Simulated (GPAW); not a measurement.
# VRu: optical spectrum from first principles, part 2 of 2

Aim: the dielectric function of VRu, and the optical constants that follow from it.

GPAW 26.7.0; DFT, PBE, plane-wave PAW (GPAW data sets), scalar-relativistic, RPA, optical limit.

So far. Step 2 (Ground state): There are states at the Fermi level within the smearing, so the occupations stay smeared and the carriers get a Drude term.

## (4) Dielectric function, RPA

Local fields let the induced charge screen the field inside the cell, which as a rule lowers ε, most along directions where the density is uneven.

This step: DFT, PBE, plane-wave PAW (GPAW data sets), scalar-relativistic, RPA, optical limit (GPAW 26.7.0).

Input file df.py:

```python
from gpaw.response.df import DielectricFunction

df = DielectricFunction('full.gpw', frequencies={'type': 'nonlinear', 'domega0': 0.03, 'omega2': 8},
                        ecut=50,
                        eta=0.1,
                        nbands=31,
                        rate=0.1,
                        txt='df.txt')
for direction in ['x', 'z']:
    df.get_dielectric_function(xc='RPA', direction=direction, filename=f'df_{direction}.csv')
```

Command:

```console
OMP_NUM_THREADS=1 python df.py
```

Numbers of over 12 decimals in the logs are rounded to 6 here.

Output:

```text
Using integrator: PointIntegrator
NonLinearFrequencyDescriptor(from 0.000 to 105.287 eV, 545 points)
Nonperiodic BCs:  [False False False]
Using integrator: PointIntegrator
NonLinearFrequencyDescriptor(from 0.000 to 105.287 eV, 545 points)
Nonperiodic BCs:  [False False False]
Using integrator: PointIntegrator

Calculating chi0 body with:
    Ground state adapter containing:
    Number of spins: 2
    Number of kpoints: 2744
    Number of irreducible kpoints: 288
    Number of completely occupied states: 12
    Number of partially occupied states: 18

    Linear response parametrization:
    q_c: [0.0, 0.0, 0.0]
    Number of frequency points: 545
    Planewave cutoff: 50.0
    Number of bands: 31
    Number of planewaves: 19
    Broadening (eta): 0.1

Integrating chi0 body.

Symmetries of q_c:
    Direct symmetries (Uq -> q): 16
    Indirect symmetries (TUq -> q): 0
In total 16 allowed symmetries.

288 groups of equivalent kpoints. 89.504373% reduction.

Integral kind: spectral function

Calculating chi0 optical extensions with:
    Ground state adapter containing:
    Number of spins: 2
    Number of kpoints: 2744
    Number of irreducible kpoints: 288
    Number of completely occupied states: 12
    Number of partially occupied states: 18

    Linear response parametrization:
    Number of frequency points: 545
    Planewave cutoff: 50.0
    Number of bands: 31
    Number of planewaves: 19
    Broadening (eta): 0.1
Integrating chi0 head and wings.

Symmetries of q_c:
    Direct symmetries (Uq -> q): 16
    Indirect symmetries (TUq -> q): 0
In total 16 allowed symmetries.

288 groups of equivalent kpoints. 89.504373% reduction.

Integral kind: spectral function wings

Calculating drude chi0 with:
    Number of frequency points:545
    Plasma frequency decay rate: 0.1 eV

    Ground state adapter containing:
    Number of spins: 2
    Number of kpoints: 2744
    Number of irreducible kpoints: 288
    Number of completely occupied states: 12
    Number of partially occupied states: 18

Symmetries of q_c:
    Direct symmetries (Uq -> q): 16
    Indirect symmetries (TUq -> q): 0
In total 16 allowed symmetries.

288 groups of equivalent kpoints. 89.504373% reduction.

Integral kind: intraband
Plasma frequency:
[[5.24+0.j 0.  +0.j 0.  +0.j]
 [0.  +0.j 5.24+0.j 0.  +0.j]
 [0.  +0.j 0.  +0.j 4.99-0.j]]
```

Run time: 47 s. Hardware: 1 thread of Arm Neoverse V1, shared host; peak memory 0.28 GiB.

Some rows of df_x.csv (energy; Re and Im without local fields; Re and Im with them):

```text
0.000000, 2905.373756, 0.000000, 2905.040415, 0.000000
0.460735, -76.261056, 91.102825, -76.383238, 91.087912
0.943989, -3.838566, 35.177242, -4.069741, 35.299401
1.451455, 12.118198, 34.670303, 11.627749, 34.446043
1.984998, 1.435301, 36.841700, 1.353180, 36.693899
2.546682, 0.441081, 29.326806, 0.246164, 29.153079
3.138794, -6.739004, 25.774973, -6.745708, 25.329673
3.763875, -9.757295, 16.296323, -9.584255, 16.121863
4.424758, -8.766656, 13.512918, -8.471148, 13.386959
5.124608, -7.541550, 7.260109, -7.476539, 7.359933
5.866977, -6.549036, 5.539491, -6.597261, 5.566082
6.655862, -4.484689, 4.127836, -4.499412, 4.118641
7.495775, -3.780756, 2.311363, -3.789349, 2.292144
8.391833, -2.163483, 1.723991, -2.173618, 1.716892
9.349861, -1.086935, 0.924609, -1.106407, 0.924255
10.376517, -0.127947, 1.579486, -0.141403, 1.600214
11.479449, 0.576768, 1.671247, 0.529129, 1.697253
12.667487, 0.359370, 1.911074, 0.315716, 1.916620
13.950874, 0.283975, 1.932506, 0.172039, 1.881033
```

The Im ε has structure finer than the step of the table below, so its rows give means over 1 eV, whole bins alone (the curve runs from 0.305 to 15.0 eV). Peaks (eV: height): E ∥ x 1.8: 39.2; E ∥ z 1.8: 41.4.

Sum at mesh points, not converged in k. Im ε against photon energy; means over each step:

| photon energy (eV) | E ∥ x | E ∥ z |
| --- | --- | --- |
| 1 | 40.5 | 39.7 |
| 2 | 33.8 | 37.7 |
| 3 | 26.3 | 27.4 |
| 4 | 15.3 | 15.2 |
| 5 | 8.63 | 9.39 |
| 6 | 5.10 | 5.03 |
| 7 | 3.25 | 3.11 |
| 8 | 1.68 | 1.65 |
| 9 | 1.13 | 1.16 |
| 10 | 1.23 | 1.19 |
| 11 | 1.42 | 1.62 |
| 12 | 1.83 | 1.55 |
| 13 | 1.88 | 1.70 |
| 14 | 1.85 | 1.78 |

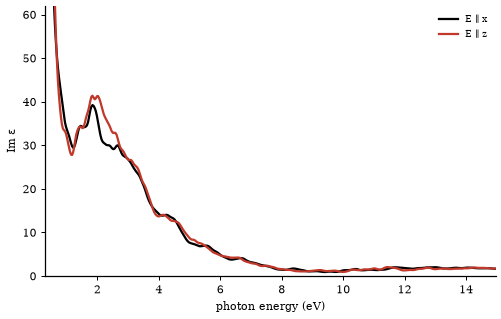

Im ε, plotted against photon energy. Below 1 eV the curve runs off the scale.

Values under 1 per cm are given as 1; sum at mesh points, not converged in k. The absorption coefficient by photon energy:

| photon energy (eV) | E ∥ x (1/cm) | E ∥ z (1/cm) |
| --- | --- | --- |
| 1.01 | 4.2e5 | 3.9e5 |
| 1.99 | 8.5e5 | 8.3e5 |
| 3.02 | 1.2e6 | 1.3e6 |
| 3.98 | 1.4e6 | 1.4e6 |
| 4.98 | 1.6e6 | 1.7e6 |
| 6.02 | 1.6e6 | 1.6e6 |
| 6.99 | 1.6e6 | 1.6e6 |
| 8.03 | 1.4e6 | 1.5e6 |
| 9.02 | 1.2e6 | 1.1e6 |
| 10.03 | 8.9e5 | 8.7e5 |
| 11.03 | 9.1e5 | 1.1e6 |
| 12.02 | 1.1e6 | 9.9e5 |
| 13.00 | 1.3e6 | 1.1e6 |
| 14.04 | 1.4e6 | 1.2e6 |

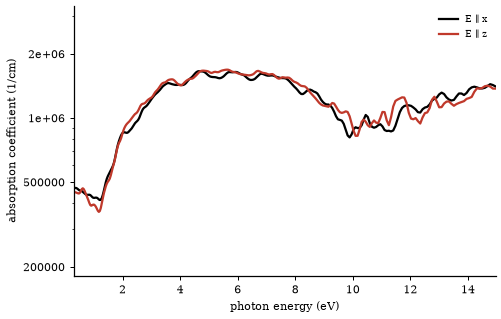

Absorption coefficient against photon energy.

The Im ε, E ∥ x has structure finer than the step of the table below, so its rows give means over 1 eV, whole bins alone (the curve runs from 0.305 to 15.0 eV). Peaks (eV: height): without local fields 1.8: 39.4; with local fields 1.8: 39.2.

Sum at mesh points, not converged in k. Im ε, E ∥ x against photon energy; means over each step:

| photon energy (eV) | without local fields | with local fields |
| --- | --- | --- |
| 1 | 40.4 | 40.5 |
| 2 | 34.0 | 33.8 |
| 3 | 26.6 | 26.3 |
| 4 | 15.5 | 15.3 |
| 5 | 8.55 | 8.63 |
| 6 | 5.08 | 5.10 |
| 7 | 3.26 | 3.25 |
| 8 | 1.69 | 1.68 |
| 9 | 1.14 | 1.13 |
| 10 | 1.22 | 1.23 |
| 11 | 1.40 | 1.42 |
| 12 | 1.82 | 1.83 |
| 13 | 1.87 | 1.88 |
| 14 | 1.88 | 1.85 |

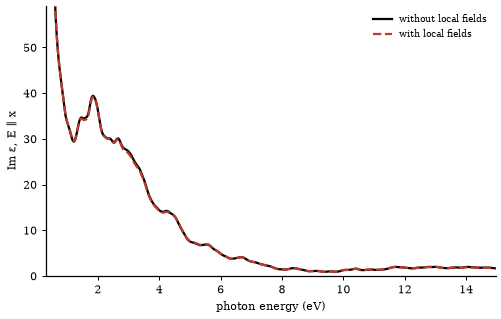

Im ε, E ∥ x against photon energy. Below 1 eV the curve runs off the scale.

The reflectivity at normal incidence has structure finer than the step of the table below, so its rows give means over 1 eV, whole bins alone (the curve runs from 0.305 to 15.0 eV). Peaks (eV: height): E ∥ x 4.8: 67.9, 7.8: 68.8; E ∥ z 7.8: 68.9, 11.8: 26.2.

Sum at mesh points, not converged in k. The reflectivity at normal incidence by photon energy; means over each step:

| photon energy (eV) | E ∥ x (%) | E ∥ z (%) |
| --- | --- | --- |
| 1 | 65.5 | 64.4 |
| 2 | 60.2 | 61.5 |
| 3 | 62.0 | 63.6 |
| 4 | 63.2 | 64.3 |
| 5 | 65.2 | 65.5 |
| 6 | 64.7 | 66.0 |
| 7 | 63.4 | 66.1 |
| 8 | 63.1 | 67.0 |
| 9 | 54.2 | 52.2 |
| 10 | 26.1 | 30.6 |
| 11 | 16.6 | 18.6 |
| 12 | 16.7 | 19.6 |
| 13 | 17.7 | 16.8 |
| 14 | 18.4 | 16.3 |

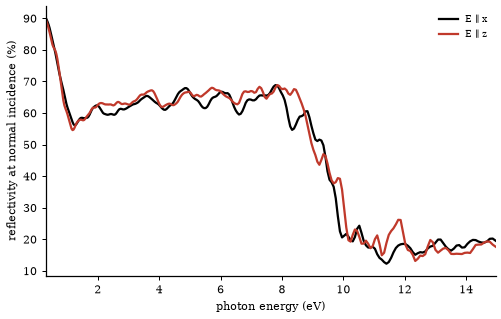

Reflectivity at normal incidence against photon energy.

The loss function −Im 1/ε at q → 0 has structure finer than the step of the table below, so its rows give means over 1 eV, whole bins alone (the curve runs from 0.305 to 15.0 eV). Peaks (eV: height): E ∥ x 9.8: 0.914, 10.7: 0.757; E ∥ z 10.1: 0.927, 11.2: 0.689, 12.0: 0.774, 13.0: 0.637.

Sum at mesh points, not converged in k. Table of loss function −Im 1/ε at q → 0 by energy loss; means over each step:

| energy loss (eV) | E ∥ x | E ∥ z |
| --- | --- | --- |
| 1 | 0.0240 | 0.0240 |
| 2 | 0.0290 | 0.0251 |
| 3 | 0.0361 | 0.0342 |
| 4 | 0.0497 | 0.0482 |
| 5 | 0.0621 | 0.0583 |
| 6 | 0.0818 | 0.0773 |
| 7 | 0.108 | 0.0978 |
| 8 | 0.163 | 0.134 |
| 9 | 0.329 | 0.338 |
| 10 | 0.727 | 0.678 |
| 11 | 0.687 | 0.623 |
| 12 | 0.538 | 0.640 |
| 13 | 0.529 | 0.583 |
| 14 | 0.540 | 0.555 |

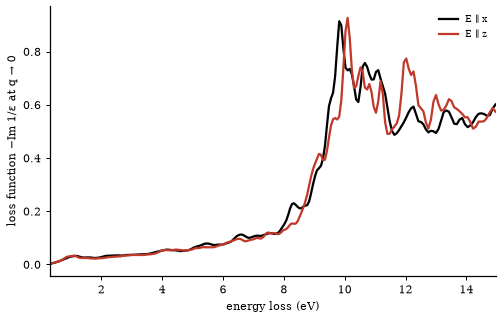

Loss function −Im 1/ε at q → 0 against energy loss.

Optical constants at common wavelengths, from n + ik = √ε:

| wavelength (nm) | n x | k x | R (%) x | 1/α x | n z | k z | R (%) z | 1/α z |
| --- | --- | --- | --- | --- | --- | --- | --- | --- |
| 1550 | 3.98 | 5.377 | 70.3 | 23 nm | 3.66 | 5.124 | 69.5 | 24 nm |
| 800 | 4.85 | 3.521 | 58.4 | 18 nm | 5.19 | 3.293 | 57.8 | 19 nm |
| 532 | 3.94 | 3.804 | 59.5 | 11 nm | 4.17 | 4.241 | 62.7 | 10.0 nm |
| 450 | 3.58 | 4.006 | 61.3 | 8.9 nm | 3.51 | 4.193 | 63.0 | 8.5 nm |
| 405 | 3.24 | 4.045 | 62.3 | 8.0 nm | 3.24 | 4.105 | 62.8 | 7.9 nm |
| 308 | 2.01 | 3.500 | 62.3 | 7.0 nm | 1.97 | 3.487 | 62.5 | 7.0 nm |
| 193 | 0.82 | 2.322 | 62.4 | 6.6 nm | 0.86 | 2.438 | 63.3 | 6.3 nm |

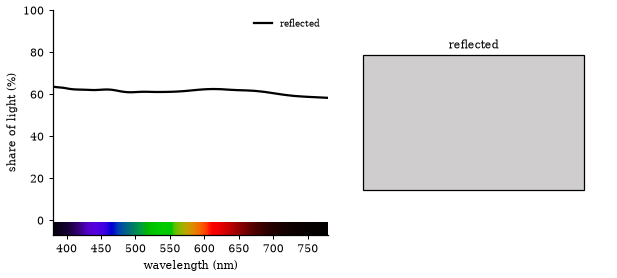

Light reflected across the visible range, with the colour that it makes of daylight (sRGB).

In reflection the computed colour is light grey: x = 0.313, y = 0.328, luminous reflectivity 62 %.

## (5) Results

**Reading.** At this level (PBE, RPA) VRu is a metal. The mesh is too coarse to trust the carriers' weight, the reflectivity or the colour to better than tens of per cent. In reflection the computed colour is light grey: x = 0.313, y = 0.328, luminous reflectivity 62 %. The carriers' damping of 0.1 eV is typed, not computed; it shapes the response at the lowest energies. The magnetic state comes from one start and need not be the lowest. In this version of GPAW the matrix elements of the optical limit are incomplete, which can lower ε − 1 by up to a tenth where first-row anions or d states rule, and shift it by more in d metals. GPAW's carrier term has the form −ωp²/(ω + i·rate)², which damps like twice the rate and fails at low energy, so the curves leave the lowest energies out. The sum runs over mesh points 0.15 Å⁻¹ apart with no interpolation, so peaks are partly noise of the mesh, and the Drude plasma energy, a sum over the Fermi surface, isn't converged.

[Machine, clock and banner lines and Python warnings are left out of the logs.]

[Logs are printed without paths, hosts, clocks, repeated set-up lines and the standing remarks that a program may print on its own settings, such as how far it seeks lower states.]

[Hosts, paths, dates, database ids (printed as entryN), source tags and the programs' standing remarks are cut or masked in the printed files.]
